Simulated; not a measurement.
# Magnons of LaVO₃

LaVO₃ (space group Pnma, No. 62), a = 5.558 Å, b = 7.834 Å and c = 5.549 Å. Magnons computed with PBEsol with a Hubbard term (U − J = 3.2 eV on V, a chosen value on which the result depends), from exchange couplings between the atomic moments.

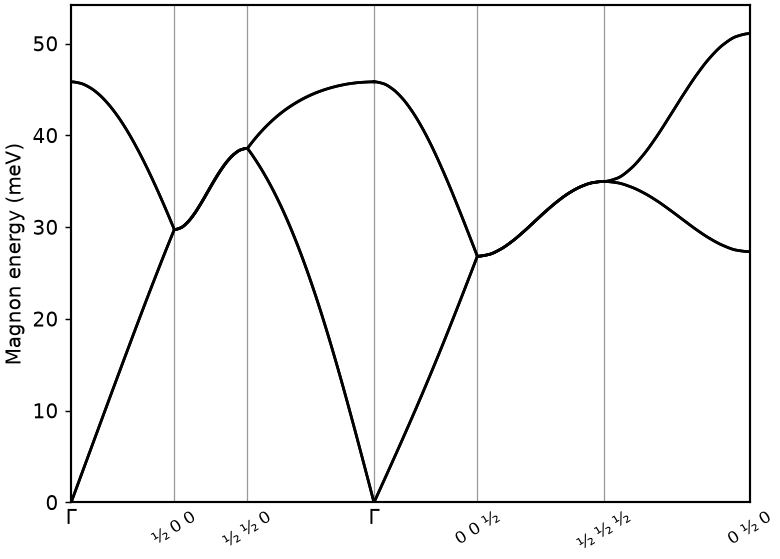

The order computed is antiferromagnetic, with moments of 1.49 μB on V. Of the magnetic orders that were compared for this material it has the lowest energy; the real crystal may still order differently. Four branches, one for each magnetic atom of the cell and coinciding in pairs, reach up to 51.1 meV, at (0, ½, 0). From Γ towards (½, 0, 0) the energy starts out roughly in proportion to the wavevector, as it should in an antiferromagnet. Points other than Γ are given in units of the reciprocal lattice vectors of the cell. The calculation knows no magnetic anisotropy, which would open a small gap at Γ.

The run (SCF, exchange couplings and bands, from a saved state, PBEsol+U, spin-polarised, LaVO3, 20 atoms, k-mesh 6×4×6, cutoff 420 eV) took 4.6 min on 1 × NVIDIA GB200 (shared by up to 2 runs) with 32 threads of Arm Neoverse V2, shared host. The earlier runs whose files it reads are not counted.
